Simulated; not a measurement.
Run report: Al$_{8}$CN$_{8}$O, geometry relaxation (part 1 of 3)

Al$_{8}$CN$_{8}$O (slab, 18 atoms in the cell), computed with DFT PBE, scalar-relativistic, plane waves, PAW, PAW set soft_1, no spin polarisation.

The structure derives from an entry of the Crystallography Open Database. The input holds or restrains some coordinates. Forces given for the steps count only the free coordinates. Figures and captions count atoms from 1; the log counts them from 0 in places.

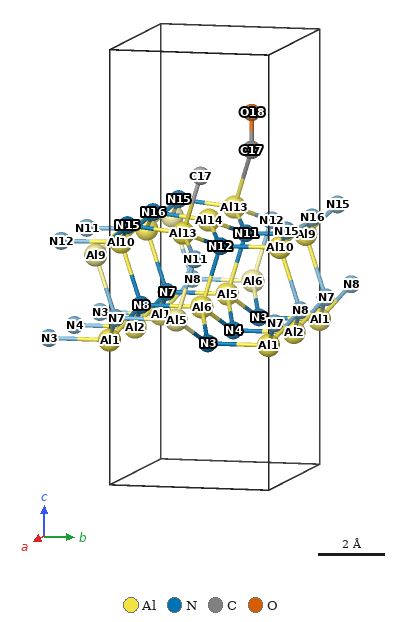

**Figure 1.** The structure as given in the input (ball-and-stick view of the cell of the calculation, with the vacuum cut short, seen slightly off an axis; neighbours outside the cell are drawn fainter; atoms are numbered from 1 in the order of the input). An atom can appear more than once, as a periodic image.

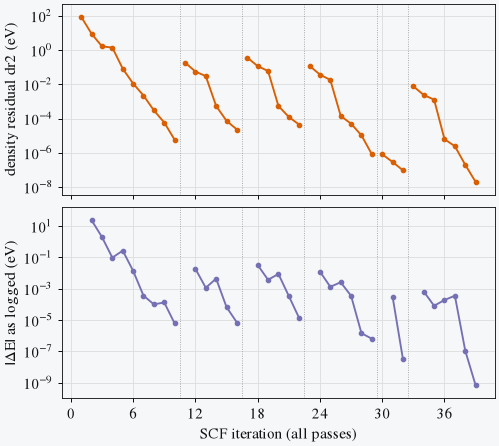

**Figure 2.** Convergence of the self-consistent field: density residual dr2 and size of the energy change against the SCF iteration. The dotted lines part the SCF passes of the relaxation: geometry steps, rejected trials and re-solves on a re-selected basis. The 6 passes take 3 to 10 iterations each, 39 in all.

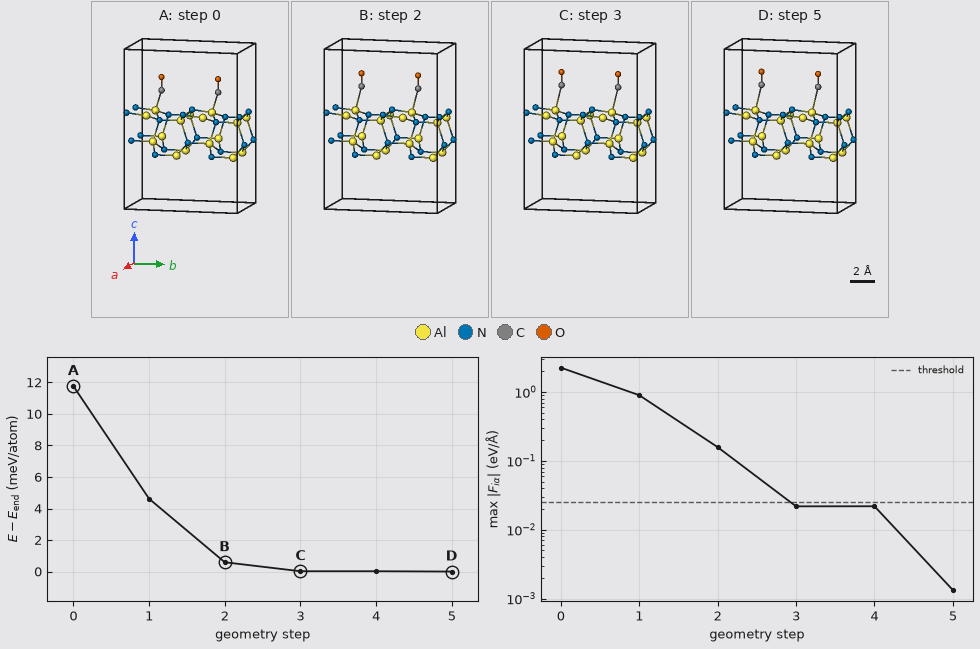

**Figure 3.** Frames of the restrained relaxation (ball-and-stick view of the 1 × 2 repeat of the cell, with the vacuum cut short (origin shifted), seen slightly off an axis) above the curves, on which the letters mark them (the first geometry is step 0 here and step 1 in the log).

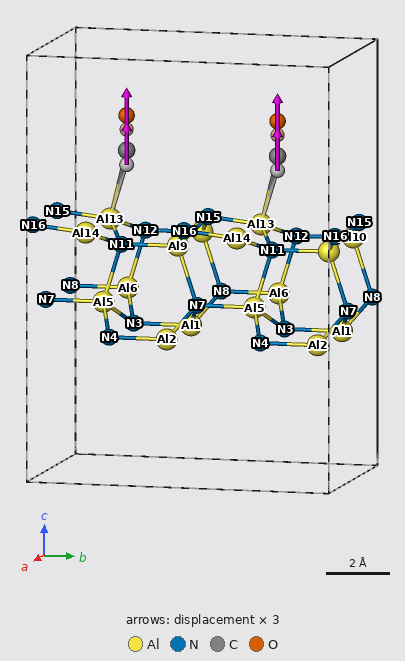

**Figure 4.** Start (faint) and end (solid) with the displacements as pink arrows, magnified 3 times (ball-and-stick view of the 1 × 2 repeat of the cell, with the vacuum cut short (origin shifted), seen slightly off an axis). The energy falls by 11.8 meV per atom in 5 geometry steps. Largest force component: 2.3 eV/Å at the start, 0.0013 eV/Å at the end. C17 moves most: 0.47 Å. By element the largest moves are C 0.47 Å, O 0.46 Å. N and Al stay in place. The cell doesn't change. Among the contacts that change: Al13–C17 2.179 → 2.599 Å, C17–O18 1.150 → 1.136 Å. Among the angles that change: Al13–C17–O18 150.3° → 155.4°, N11–Al13–C17 80.0° → 84.9°, N15–Al13–C17 104.4° → 100.9°. (Atoms are counted from 1 in the order of the input.)

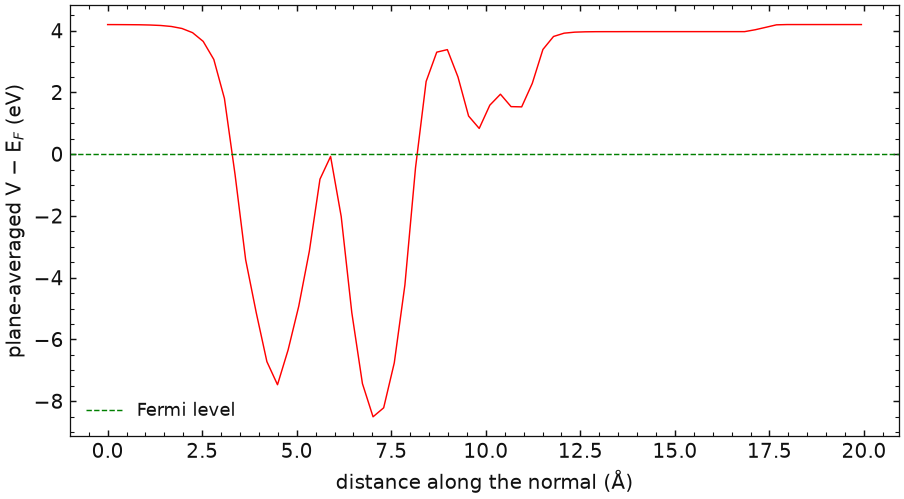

**Figure 5.** Plane average of the electrostatic potential energy of an electron across the cell, from the Fermi level. The vacuum level lies 3.97 eV above the Fermi level on the upper side and 4.20 eV on the lower.

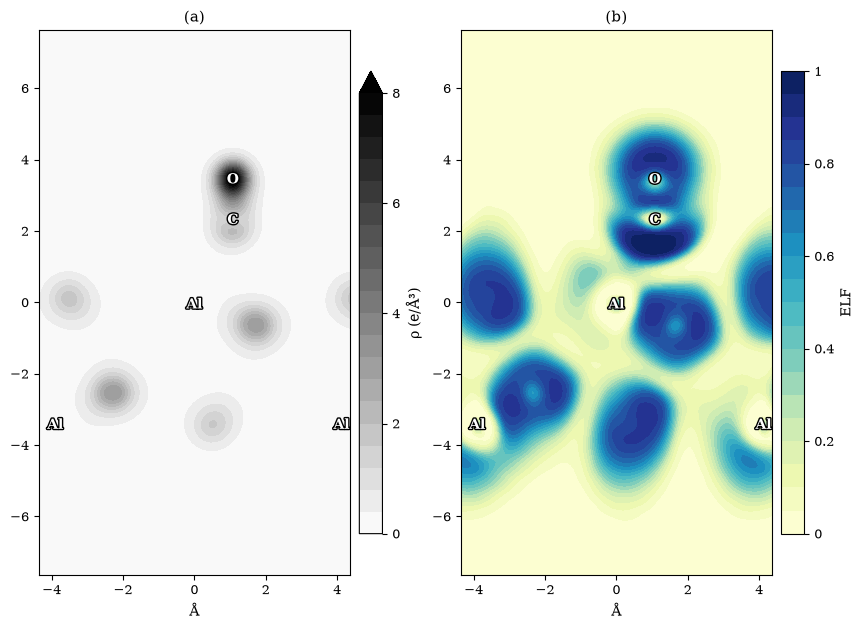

**Figure 6.** (a) valence pseudo-density; (b) electron localisation function on the (11̄0) plane of the calculation cell, a cut from vacuum to vacuum. C–O (1.14 Å): the density is about 4.1 e/Å³ at the midpoint; the ELF peaks at about 0.85 between the atoms (inside overlapping PAW spheres, so only a guide) (a double or triple bond). The density dies away to nearly zero in the vacuum. Core electrons are frozen (PAW), so the fields are smoothed inside the atomic spheres.

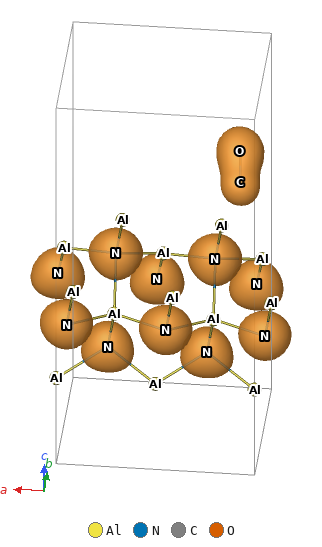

**Figure 7.** Isosurface of the valence electron density at 0.8 e/Å³ (orange), seen at an oblique angle. Sticks mark near contacts. At this value the density breaks into separate islands; it holds about 50 % of the electrons treated as valence. It is pinched off along the Al–N (1.77 Å), Al–N (1.83 Å) and Al–N (1.89 Å) contacts. On the grid the lowest density along these lines, outside the cores, is 3.8 e/Å³ (C–O, 1.14 Å), 0.69 e/Å³ (Al–N, 1.77 Å), 0.62 e/Å³ (Al–N, 1.83 Å) and 0.56 e/Å³ (Al–N, 1.89 Å).

The input and output of the run follow.

Input
```yaml
crystal:
  lattice:
    - [6.259536689, 0.0, 0.0]
    - [0.0, 5.0173032419, 0.0]
    - [0.0, 0.0, 20.2120320396]
  atoms:
    - { symbol: Al, position: [0.0, 0.998271495, 0.1979019226] }
    - { symbol: Al, position: [0.5, 0.998271495, 0.1979019226] }
    - { symbol: "N", position: [0.0, 0.616728505, 0.1979019226] }
    - { symbol: "N", position: [0.5, 0.616728505, 0.1979019226] }
    - { symbol: Al, position: [0.25, 0.498271495, 0.2426023414] }
    - { symbol: Al, position: [0.75, 0.498271495, 0.2426023414] }
    - { symbol: "N", position: [0.25, 0.116728505, 0.2426023414] }
    - { symbol: "N", position: [0.75, 0.116728505, 0.2426023414] }
    - { symbol: Al, position: [0.25, 0.9915197257, 0.3373489774] }
    - { symbol: Al, position: [0.75, 0.9915197257, 0.3373489774] }
    - { symbol: "N", position: [0.25, 0.6143669392, 0.3361336868] }
    - { symbol: "N", position: [0.75, 0.6143669392, 0.3361336868] }
    - { symbol: Al, position: [0.0, 0.4624332462, 0.3648015147] }
    - { symbol: Al, position: [0.5, 0.4624332462, 0.3648015147] }
    - { symbol: "N", position: [0.0, 0.1112303975, 0.3741351698] }
    - { symbol: "N", position: [0.5, 0.1112303975, 0.3741351698] }
    - { symbol: C, position: [0.125, 0.6112303975, 0.458419446] }
    - { symbol: O, position: [0.125, 0.6112303975, 0.5153162488] }
basis:
  ecutwfc: 420
kpoints:
  mp_grid: { grid: [5, 6, 1] }
hamiltonian:
  xc: pbe
  pseudopotentials: { kind: paw, paw: { folder: soft_1 } }
scf:
  occupations: { method: gaussian, width: 0.05 }
output:
  forces: true
  eigenvalues: true
  write_density: true
  write_potential: true
  elf: true
  volumetric_format: npy
relax:
  adjacent_minimum: "off"
  f_tol: 0.025
  max_steps: 16
  constraints:
    - { sites: [0, 1, 2, 3, 4, 5, 6, 7, 8, 9, 10, 11, 12, 13, 14, 15] }
    - { sites: [16, 17], fix: xy }
efield:
  axis: 3
  dipole_correction: true
  ramp_width: 0.04
```

Command:
```bash
dft run input.yaml --threads 2 --pin off --max-ram 6144MiB --backend cpu --events-out ev --progress --plain --runs-dir out
```

What the program printed
```
Engine: dft, aarch64-unknown-linux-gnu
Pseudopotentials: kind: paw
Pseudopotential: Al, paw, valence charge 3, recommended cutoff 420 eV (normal), [file]
Pseudopotential: N, paw, valence charge 5, recommended cutoff 420 eV (normal), [file]
Pseudopotential: C, paw, valence charge 4, recommended cutoff 420 eV (normal), [file]
Pseudopotential: O, paw, valence charge 6, recommended cutoff 420 eV (normal), [file]
Functional definition: PBE
  parameter kappa = 0.804
  parameter beta = 0.06672455060314922
  exchange = pbe_x(kappa = kappa, mu = beta*pi^2/3)
  correlation = pbe_c(beta = beta)
Crystal: 18 atoms, lattice volume = 634.779 Å³
Basis set: ecut = 420 eV, 12459 PW (Γ), exchange–correlation on 90×72×288 points (8 copies of the dense FFT grid, shifted against one another)
Bands: 55, of which v1, the nominal top of the filled ones, is band 37 counted from 1 (36 counted from 0)
Symmetry: 1 space group operations
Space group: P1 (ITA 1), of the structure as read, at distance tolerance 8.6e-5 Å
k-points: 16 of 30 (time reversal used)
Non-local potential: Al, projectors of the file, l = 0: 2, l = 1: 2, l = 2: 1
Non-local potential: N, projectors of the file, l = 0: 2, l = 1: 2, l = 2: 1
Non-local potential: C, projectors of the file, l = 0: 2, l = 1: 2, l = 2: 1
Non-local potential: O, projectors of the file, l = 0: 2, l = 1: 2, l = 2: 1
PAW form: soft (Blöchl's): semilocal exchange-correlation on the pseudo side does not see the compensation charge
PAW one-centre angular grid: Al, 110 points (default); XC on 64 Gauss nodes
PAW one-centre angular grid: N, 110 points (default); XC on 64 Gauss nodes
PAW one-centre angular grid: C, 110 points (default); XC on 64 Gauss nodes
PAW one-centre angular grid: O, 110 points (default); XC on 64 Gauss nodes
Initial density: superposition of atomic densities (neutral atoms: chi_scale 0, normalization atom)
Initial wavefunctions: pseudopotential atomic-orbital guess
Functional: x = pbe(κ = 0.804, μ = 0.2195149727645171), c = pbe(β = 0.06672455060314922)
SCF iter   1: F=—  HF=-8227.914060 eV  |F-HF|=—  |Δ(HF+E_count)|=         —  Δρ=9.92e-2  dr2=8.66e1  ethr=3.10e-3  p=0.000 e·Å  D=1.02e-6 V/Å  ΔV_dip=-0.00 eV  dr2_dipole=3.08e-2  V_vac-E_F(+/−)=9.13/9.13 eV  ⟨swp⟩=8.7  Hψ=4923  notcnv=0  defer=51
efield: sawtooth ramp at fractional position 0.8366 (placed from the atoms, in the widest stretch of the axis that holds none; the zero of the levels goes with the place), width 0.0400; the density the first Hamiltonian is built on has a dipole p = 0.000 e·Å; the dipole correction subtracts the counter field D = 1.02e-6 V/Å, which shifts the + side's vacuum level by -0.00 eV against the − side's; the planar-averaged density in the ramp window peaks in size at 1.8e-6 e/Å³
preconditioner: auto → Resta (q_TF=auto, 1.907 Å⁻¹)  ε∞=1.9  [insulator: Δε(μ)=4.773 eV  Ē_g=13.354 eV  σ=0.050 eV  W_gap=1.00  n_scr=80 (ndim 8)  ℏωp=12.5 eV  f_vac=0.572  D(μ)=0.00/eV (n_scr^D=0)  ε∞_Penn≈1.9  vacuum switching on, ρ_ref=1.3e-2 e/Å³]
SCF iter   2: F=—  HF=-8204.027442 eV  |F-HF|=—  |Δ(HF+E_count)|=    2.39e1  Δρ=4.74e-2  dr2=8.84e0  ethr=3.10e-3  p=-0.145 e·Å  D=-4.15e-2 V/Å  ΔV_dip=0.84 eV  dr2_dipole=1.24e-1  V_vac-E_F(+/−)=5.08/4.24 eV  ⟨swp⟩=4.0  Hψ=2339  notcnv=0  defer=221
SCF iter   3: F=—  HF=-8202.022596 eV  |F-HF|=—  |Δ(HF+E_count)|=    2.00e0  Δρ=1.66e-2  dr2=1.64e0  ethr=3.10e-3  p=0.058 e·Å  D=1.66e-2 V/Å  ΔV_dip=-0.33 eV  dr2_dipole=8.87e-3  V_vac-E_F(+/−)=4.81/5.15 eV  ⟨swp⟩=2.9  Hψ=1639  notcnv=0  defer=214
SCF iter   4: F=—  HF=-8201.926016 eV  |F-HF|=—  |Δ(HF+E_count)|=   9.66e-2  Δρ=1.31e-2  dr2=1.38e0  ethr=2.22e-3  p=-0.121 e·Å  D=-3.44e-2 V/Å  ΔV_dip=0.70 eV  dr2_dipole=7.04e-2  V_vac-E_F(+/−)=4.61/3.91 eV  ⟨swp⟩=2.4  Hψ=1577  notcnv=0  defer=214
SCF iter   5: F=—  HF=-8201.653369 eV  |F-HF|=—  |Δ(HF+E_count)|=   2.73e-1  Δρ=2.10e-3  dr2=8.15e-2  ethr=1.87e-3  p=-0.003 e·Å  D=-9.66e-4 V/Å  ΔV_dip=0.02 eV  dr2_dipole=5.55e-5  V_vac-E_F(+/−)=4.14/4.12 eV  ⟨swp⟩=2.9  Hψ=1323  notcnv=0  defer=214
SCF iter   6: F=—  HF=-8201.639440 eV  |F-HF|=—  |Δ(HF+E_count)|=   1.39e-2  Δρ=1.33e-3  dr2=1.10e-2  ethr=1.10e-4  p=-0.010 e·Å  D=-2.85e-3 V/Å  ΔV_dip=0.06 eV  dr2_dipole=3.16e-4  V_vac-E_F(+/−)=4.30/4.24 eV  ⟨swp⟩=2.4  Hψ=1412  notcnv=0  defer=214
SCF iter   7: F=—  HF=-8201.639078 eV  |F-HF|=—  |Δ(HF+E_count)|=   3.62e-4  Δρ=5.46e-4  dr2=2.20e-3  ethr=1.49e-5  p=-0.000 e·Å  D=-1.28e-4 V/Å  ΔV_dip=0.00 eV  dr2_dipole=6.81e-5  V_vac-E_F(+/−)=4.26/4.26 eV  ⟨swp⟩=2.0  Hψ=1388  notcnv=0  defer=214
SCF iter   8: F=—  HF=-8201.638978 eV  |F-HF|=—  |Δ(HF+E_count)|=   9.98e-5  Δρ=2.30e-4  dr2=3.00e-4  ethr=2.97e-6  p=-0.005 e·Å  D=-1.53e-3 V/Å  ΔV_dip=0.03 eV  dr2_dipole=5.01e-6  V_vac-E_F(+/−)=4.27/4.24 eV  ⟨swp⟩=2.0  Hψ=1223  notcnv=0  defer=214
SCF iter   9: F=—  HF=-8201.639110 eV  |F-HF|=—  |Δ(HF+E_count)|=   1.32e-4  Δρ=8.07e-5  dr2=5.83e-5  ethr=4.05e-7  p=-0.004 e·Å  D=-1.08e-3 V/Å  ΔV_dip=0.02 eV  dr2_dipole=7.39e-6  V_vac-E_F(+/−)=4.27/4.24 eV  ⟨swp⟩=2.0  Hψ=1028  notcnv=0  defer=214
SCF iter  10: F=-8201.639115 eV  HF=-8201.639116 eV  |F-HF|=2.07e-7  |Δ(HF+E_count)|=   6.07e-6  Δρ=3.00e-5  dr2=5.74e-6  ethr=2.11e-8  p=-0.005 e·Å  D=-1.47e-3 V/Å  ΔV_dip=0.03 eV  dr2_dipole=6.24e-7  V_vac-E_F(+/−)=4.27/4.24 eV  ⟨swp⟩=37.8  Hψ=13086  notcnv=0
SCF 1 converged in 10 iterations: F = -8201.639115 eV  dr2 = 5.74e-6
  greatest PAW one-centre occupation: 0.891 electrons in one spin orbital (limit 2), on the O atom at site 17 (counted from 0), in its partial waves of l = 0
relax step   1: F+E_penalty+E_count = -8201.63911546 eV  Δ(F+E_penalty+E_count) = +0.000e0 eV  max|allowed force component| = 2.259e0 eV/Å  Δτ_max = 0.0000 Å  (10 SCF iters, dr2 threshold 1.56e-5 eV, accepted)
Initial density: handed on by an earlier stage of this run
Initial wavefunctions: those handed on with the density
iter 1 solved again at ethr=2.40e-4 eV; its pass at ethr=3.10e-3 eV (dr2=1.78e-1 eV) is discarded
```

Run time: the PBE relaxation behind this (18 atoms in its input) needed 7 min (wall time) on 2 threads of Arm Neoverse N1, with a peak memory of 1 GiB. The host was shared, so the time is rough. The program was a development build.
